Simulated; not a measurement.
## Single-point calculation of MnPt₃

The run: single-point calculation of MnPt₃ (Pm-3m, 4 atoms in the cell). Method and program: DFT PBE, scalar-relativistic, plane waves, PAW, spin-polarised.

The structure derives from an entry of the Crystallography Open Database. It belongs to a series of runs on one base structure; here: states of the whole zone by energy, transport at constant relaxation time. Figures and captions count atoms from 1; the log counts them from 0 in places.

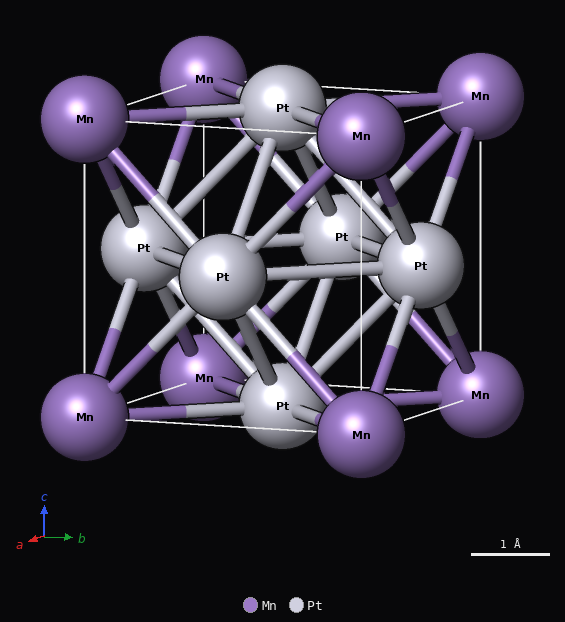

*The structure (ball-and-stick view of the cell of the calculation, seen slightly off an axis). An atom can appear more than once, as a periodic image.*

Near neighbours in the periodic cell (some may lie outside the picture): Mn has 12 Pt at 2.76 Å; Pt has 4 Mn at 2.76 Å and 8 Pt at 2.76 Å.

Input
```yaml
crystal:
  lattice:
    - [3.8969996648, 0.0, 0.0]
    - [0.0, 3.8969996648, 0.0]
    - [0.0, 0.0, 3.8969996648]
  atoms:
    - { symbol: Mn, position: [0.0, 0.0, 0.0], spin: 4.13 }
    - { symbol: Pt, position: [0.0, 0.5, 0.5] }
    - { symbol: Pt, position: [0.5, 0.0, 0.5] }
    - { symbol: Pt, position: [0.5, 0.5, 0.0] }
basis:
  ecutwfc: 420
  ecutrho_ratio: 4
kpoints:
  mp_grid: { grid: [10, 10, 10] }
hamiltonian:
  xc: pbe
scf:
  occupations: { method: gaussian, width: 0.05 }
  lower_state_search: "off"
output:
  forces: true
  stress: true
  eigenvalues: true
  populations: true
  states_by_energy: { minimum_broadening: 0.05 }
magnetization:
  spin_polarized: true
checkpoint:
  read: start.run
  write: ck
  compress: false
  write_wavefunctions: false
  write_every: 100000
```

Hardware: 4 threads of Intel Xeon (Granite Rapids), 32 GiB of memory available, shared host.

Launched with:
```bash
dft run input.yaml --threads 4 --pin off --max-ram 9216MiB --backend cpu --events-out ev --progress --plain --runs-dir out
```

What the program printed
```
Engine: dft, x86_64-unknown-linux-gnu
Pseudopotentials: kind: paw
Pseudopotential: Mn, paw, valence charge 15, recommended cutoff 420 eV (normal), Mn.paw
Pseudopotential: Pt, paw, valence charge 18, recommended cutoff 420 eV (normal), Pt.paw
Functional definition: PBE
  parameter kappa = 0.804
  parameter beta = 0.06672455060314922
  exchange = pbe_x(kappa = kappa, mu = beta*pi^2/3)
  correlation = pbe_c(beta = beta)
Crystal: 4 atoms, lattice volume = 59.182 Å³
Basis set: ecut = 420 eV, 1189 PW (Γ), exchange–correlation on 54×54×54 points (8 copies of the dense FFT grid, shifted against one another)
Bands: 44, of which v1, the nominal top of the filled ones, is band 35 counted from 1 (34 counted from 0)
Symmetry: 48 space group operations
Space group: Pm-3m (ITA 221), of the structure as read, at distance tolerance 3.9e-5 Å
Magnetic group: BNS 221.92 (UNI 1594), of the structure as read, at distance tolerance 3.9e-5 Å
k-points: 56 of 1000
Non-local potential: Mn, projectors of the file, l = 0: 3, l = 1: 2, l = 2: 3, l = 3: 1
Non-local potential: Pt, projectors of the file, l = 0: 3, l = 1: 2, l = 2: 2, l = 3: 1
PAW form: soft (Blöchl's): semilocal exchange-correlation on the pseudo side does not see the compensation charge
PAW one-centre angular grid: Mn, 590 points (default); XC on 64 Gauss nodes
PAW one-centre angular grid: Pt, 590 points (default); XC on 64 Gauss nodes
Initial density: read from a saved state, or passed on in memory by an earlier SCF of this step, an earlier step, the calling program or the single point that the run made first
Stability of the state it starts from, as read at its close in the collinear treatment: not read negative (Ritz values of 1 − χ₀K, real part plus size of imaginary part, from 1.4 to 5.6, by its mixing steps under the symmetry group of the SCF that read it); its run was given moments
Starting moments: Σ|m| = 4.13 μB on 1 of 4 sites; this step starts from the density that it was given
Initial wavefunctions: pseudopotential atomic-orbital guess
Functional: x = pbe(κ = 0.804, μ = 0.2195149727645171), c = pbe(β = 0.06672455060314922)
iter 1 solved again at ethr=2.09e-8 eV; its pass at ethr=3.10e-3 eV (dr2=1.44e-5 eV) is discarded
SCF iter   1: F=—  HF=-41469.240436 eV  |F-HF|=—  |Δ(HF+E_count)|=         —  Δρ=5.84e-7 (↑4.36e-7 ↓5.84e-7)  dr2=2.42e-10  dr2_m=1.10e-10  M=4.211 μB ∫|m|=4.439 μB  β_m=0.30  ethr=2.09e-8  ⟨swp⟩=3.4  Hψ=30842  notcnv=0
eigensolver tolerance schedule: the retry pair's looser diagonalisation over-reported the residual by 59492.71 of it (diagonalisation noise at 0.67 of the residual, at the tolerance the schedule requests for it); recorded, not acted on — ethr = c·dr2/N_el stays at c = 1.0e-1
preconditioner: auto → Kerker (q_TF=auto, 2.799 Å⁻¹)  [metal: Δε(μ)=0.003 eV  Ē_g=8.638 eV  σ=0.050 eV  W_gap=0.03  n_scr=26 (ndim 8)  ℏωp=29.4 eV  f_vac=0.000  D(μ)=3.62/eV (n_scr^D=32)]
spin=Collinear: Kerker preconditioning applied to the charge; magnetization (m = ρ↑ − ρ↓) channel mixes plain (no charge-response kernel on spin).
SCF iter   2: F=-41469.240436 eV  HF=-41469.240436 eV  |F-HF|=5.82e-11  |Δ(HF+E_count)|=   4.09e-8  Δρ=2.41e-7 (↑8.77e-8 ↓2.41e-7)  dr2=7.38e-11  dr2_m=7.74e-12  M=4.211 μB ∫|m|=4.439 μB  ethr=1.00e-12  ⟨swp⟩=5.9  Hψ=16400  notcnv=0
SCF 1 converged in 2 iterations: F = -41469.240436 eV  dr2 = 7.38e-11
  greatest PAW one-centre occupation: 1.002 electrons in one spin orbital (limit 2), on the Mn atom at site 0 (counted from 0), in its partial waves of l = 1
NSCF: frozen V_eff on 8 k-points
SCF converged after 2 iterations
Magnetization: 4.2111 μB (36.6055 up, 32.3945 down)
Absolute magnetization: 4.4411 μB (∫|ρ↑−ρ↓|, with the PAW one-centre terms)
Spin contamination: 0.2023 ħ² per cell (⟨S²⟩ above its minimum at these occupations)
Per-site moments (μB) at R_I (Å): [(3.7566171981449736, 1.1366828918204854), (0.14772054774141857, 1.1366828918204854), (0.14772054774141807, 1.1366828918204854), (0.1477205477414182, 1.1366828918204854)]
Free energy (F): -41469.240436 eV
Harris-Foulkes:  -41469.240436 eV  (|F-HF|=5.82e-11)
Internal energy: -41469.235908 eV  (E = F + TS)
E sigma→0 (E₀):  -41469.238172 eV
Entropy (-TS):   -0.004528 eV (-1.132 meV/atom)
Fermi energy:    21.516129 eV
--- Per-component energies (eV) ---
  E_band       = -625.201172
  E_kinetic    = 2216.356366
  E_local      = -6248.187068  (includes V_loc(G=0)·N_el)
  E_nonlocal   = 845.150157
  E_hartree    = 2392.881176
  E_xc         = -899.743632
  E_vxc        = -1054.975015  (∫ρ·V_xc dr)
  E_paw        = -29665.360771  (= ΣΔE_a)
  E_vpaw       = -1169.308830  (= ΣTr[D̂ρ^β])
  E_aug_tail   = 0.000550  (compensation charges beyond the density's cutoff)
  E_ewald      = -10110.332684
  E_smearing   = -0.004528  (= −TS)
  E_closure    = 0.000000  (closes the sum)
  Σ components = -41469.240436   (vs F -41469.240436, Δ=0.00e0)
--- Forces (eV/Å), atoms counted from 1 ---
  atom   1  Mn     0.00000000     0.00000000    -0.00000000
  atom   2  Pt    -0.00000000    -0.00000000     0.00000000
  atom   3  Pt     0.00000000     0.00000000     0.00000000
  atom   4  Pt     0.00000000     0.00000000     0.00000000
  max |Σ_I F_I| component: 1.68e-28 eV/Å
--- Stress (GPa, compression-positive) ---
        5.323585       0.000000       0.000000
        0.000000       5.323585       0.000000
        0.000000       0.000000       5.323585
  P = ⅓ Tr σ = 5.3236 GPa (53.236 kbar)
--- Band table (eV; the first three rows and the last of 112) ---
  k-point 0 ↑: bands = ["-76.9825", "-76.9460", "-76.9460", "-59.4982", "-31.3864", "-31.3864", "-31.3864", "-31.1491", "-31.1491", "-31.1491", "-31.0453", "-31.0453", "-31.0453", "-28.2355", "-28.2355", "-28.2355", "11.7387", "14.5215", "15.1328", "15.1328", "15.3417", "15.3417", "15.3417", "18.1639", "18.1639", "18.1639", "19.9040", "19.9040", "21.1221", "21.1221", "21.3213", "21.3213", "21.3213", "21.6191", "22.0957", "22.0957", "22.0957", "23.2864", "23.2864", "23.2864", "29.9377", "29.9377", "31.6775", "32.5540"]
  k-point 1 ↑: bands = ["-76.9817", "-76.9468", "-76.9460", "-59.4982", "-31.3817", "-31.3817", "-31.3784", "-31.1504", "-31.1504", "-31.1494", "-31.0538", "-31.0486", "-31.0486", "-28.2362", "-28.2357", "-28.2357", "11.8691", "14.6059", "15.1726", "15.2363", "15.3896", "15.4186", "15.4186", "18.0888", "18.2168", "18.2168", "19.8281", "19.9314", "20.9249", "20.9249", "20.9982", "21.0729", "21.3198", "21.5051", "21.6509", "21.6509", "22.0961", "22.6678", "24.0619", "24.0619", "29.8607", "30.1474", "31.9061", "32.6186"]
  k-point 2 ↑: bands = ["-76.9794", "-76.9491", "-76.9460", "-59.4982", "-31.3685", "-31.3685", "-31.3551", "-31.1547", "-31.1547", "-31.1503", "-31.0786", "-31.0574", "-31.0574", "-28.2381", "-28.2364", "-28.2364", "12.2508", "14.8393", "15.2747", "15.5282", "15.5328", "15.6475", "15.6475", "17.8797", "18.3710", "18.3710", "19.6087", "20.0042", "20.0042", "20.0101", "20.6588", "20.8777", "21.1620", "21.1620", "21.2331", "21.3162", "21.3503", "22.0970", "25.3212", "25.3212", "29.6561", "29.9029", "32.3815", "32.3815"]
  k-point 55 ↓: bands = ["-76.8563", "-76.8563", "-76.8563", "-55.3988", "-31.4045", "-31.1984", "-31.1984", "-31.1984", "-30.9701", "-30.9701", "-30.9042", "-30.9042", "-30.9042", "-24.2206", "-24.2206", "-24.2206", "14.8604", "14.8604", "14.8604", "15.0231", "17.7425", "17.7425", "17.7425", "18.7425", "18.7425", "18.7425", "19.5032", "19.5032", "21.1299", "21.1808", "21.1808", "21.1808", "21.7775", "21.7775", "21.7775", "23.4733", "23.4733", "23.4733", "23.8733", "23.8733", "27.4917", "27.4917", "27.4917", "29.8969"]
--- Löwdin populations: 4 sites ---
  site symbol       q [e]    m [muB]
     0     Mn     14.4601     3.8574
     1     Pt     17.9607     0.1391
     2     Pt     17.9607     0.1391
     3     Pt     17.9607     0.1391
  spilling = 0.009534 (of n_electrons = 69.000000)
```

File populations.tsv
```
# site	symbol	l	j	q_up	q_dn
# orbitals = lowdin
# n_electrons = 69.000000
# spilling = 0.009534
0	Mn	0_3S	-	0.999567	0.999695
0	Mn	0_4S	-	0.405550	0.427976
0	Mn	1_3P	-	2.999403	2.999146
0	Mn	2_3D	-	4.754238	0.874512
1	Pt	0_5S	-	0.991589	0.991420
1	Pt	0_6S	-	0.493935	0.523656
1	Pt	1_5P	-	2.998466	2.998227
1	Pt	2_5D	-	4.565913	4.397472
2	Pt	0_5S	-	0.991589	0.991420
2	Pt	0_6S	-	0.493935	0.523656
2	Pt	1_5P	-	2.998466	2.998227
2	Pt	2_5D	-	4.565913	4.397472
3	Pt	0_5S	-	0.991589	0.991420
3	Pt	0_6S	-	0.493935	0.523656
3	Pt	1_5P	-	2.998466	2.998227
3	Pt	2_5D	-	4.565913	4.397472
```

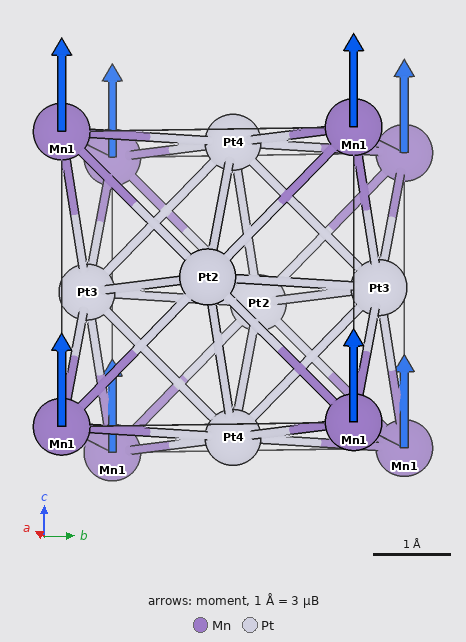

*Magnetic moments of the sites as blue arrows (ball-and-stick view of the cell of the calculation, seen at an oblique angle; atoms are numbered from 1 in the order of the input); small moments hardly show. The run is collinear, so the axis drawn is arbitrary.*

Site moments: Mn1 (3.76 μB); all 3 Pt atoms (0.15 μB). They are counted near the atoms and needn't add up to the moment of the cell.

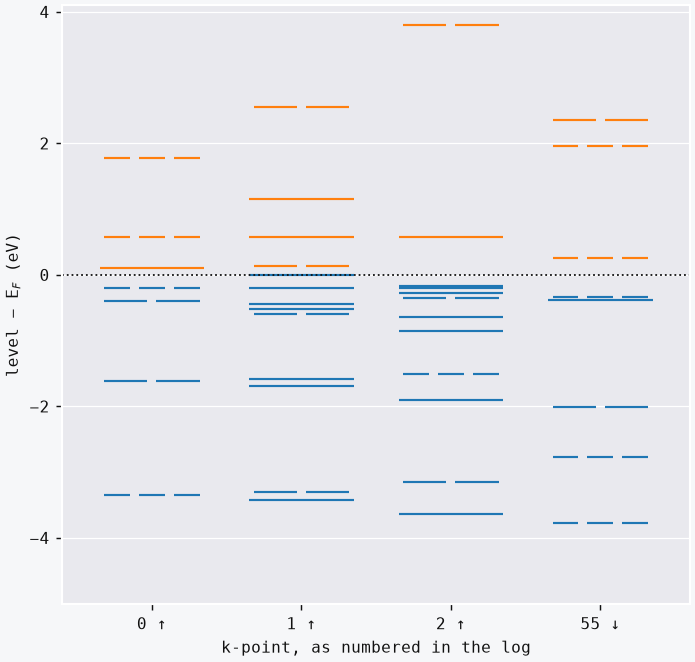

*Kohn–Sham levels near the Fermi level (dotted) at the few k-points that the log prints; levels within 0.02 eV of each other stand side by side.*

The system is metallic on the full mesh.

Results in brief

```tsv
quantity	value
outcome	converged
space group (tolerance 0.01 Å)	Pm-3m (221)
electrons treated	69
free energy	−41469.2404 eV
Fermi energy	21.516 eV
gap on the k-point mesh	none (metallic)
net moment of the cell	4.21 μB
integrated absolute moment	4.44 μB
pressure	5.32 GPa
largest force (length of the vector)	under 0.001 eV/Å
wall time	79 s (CPU time 5.1 min)
peak memory	1.1 GiB
```

Notes

Spin–orbit coupling is left out, which matters for Pt. The cell is under a pressure of 5.3 GPa at this level, so it is not at its equilibrium volume.
